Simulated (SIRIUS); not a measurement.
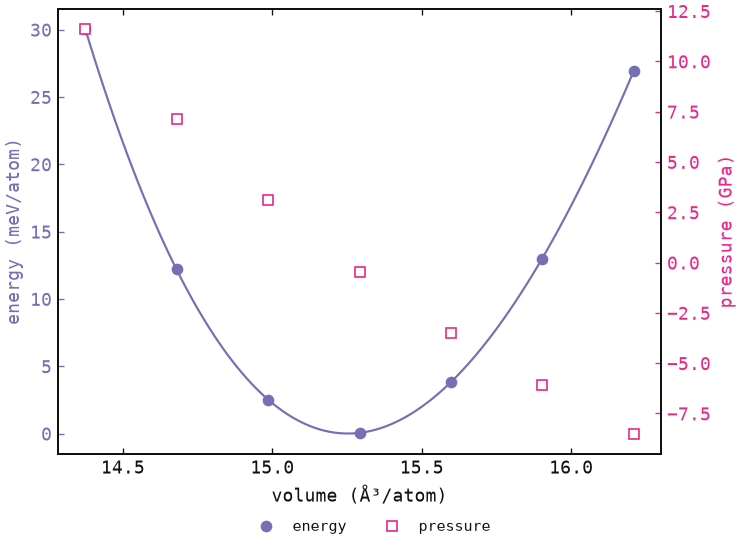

The figure shows the energy and pressure against volume for Si₂Ru, space group Fm-3m (No. 225).

The given structure:
```yaml
crystal:
  lattice:
    - [0.00000, 2.84129, 2.84129]
    - [2.84129, 0.00000, 2.84129]
    - [2.84129, 2.84129, 0.00000]
  atoms:
    - { symbol: Ru, position: [0.00000, 0.00000, 0.00000] }
    - { symbol: Si, position: [0.75000, 0.75000, 0.75000] }
    - { symbol: Si, position: [0.25000, 0.25000, 0.25000] }
```

How it was computed, with SIRIUS 7.10.0: plane-wave DFT, no spin polarisation; energies at scaled volumes of the given cell, shape and fractions fixed, counted from the fit's minimum, third-order Birch-Murnaghan fit. Level: PBE.

- k mesh: 8×8×8
- occupations: Fermi–Dirac
- smearing width: 0.05 eV
- potentials: dojo sr pbe 0.4.1 standard
- wave cutoff: 1152 eV
- density cutoff: 4606 eV

**What equilibrium volume and bulk modulus follow from the curve?**

A third-order Birch–Murnaghan fit gives V0 = 15.25 Å³/atom, B0 = 166 GPa and B′ = 6.0.

**Read off the course of the pressure.**

It falls from 11.60 GPa at volume 14.37 Å³/atom to −8.50 GPa at 16.21 Å³/atom, and changes sign near 15.25 Å³/atom.

The computed values:

| volume (Å³/atom) | energy (meV/atom) | pressure (GPa) |
| --- | --- | --- |
| 14.37 | 30.03 | 11.60 |
| 14.68 | 12.19 | 7.12 |
| 14.99 | 2.49 | 3.09 |
| 15.29 | 0.04 | −0.46 |
| 15.60 | 3.86 | −3.48 |
| 15.90 | 13.00 | −6.08 |
| 16.21 | 26.92 | −8.50 |

Run time: the PBE equation of state behind this (3 atoms in its input) took 6.7 min of wall time on one thread of Arm Neoverse V1. The host was shared with other jobs, which can slow a run.
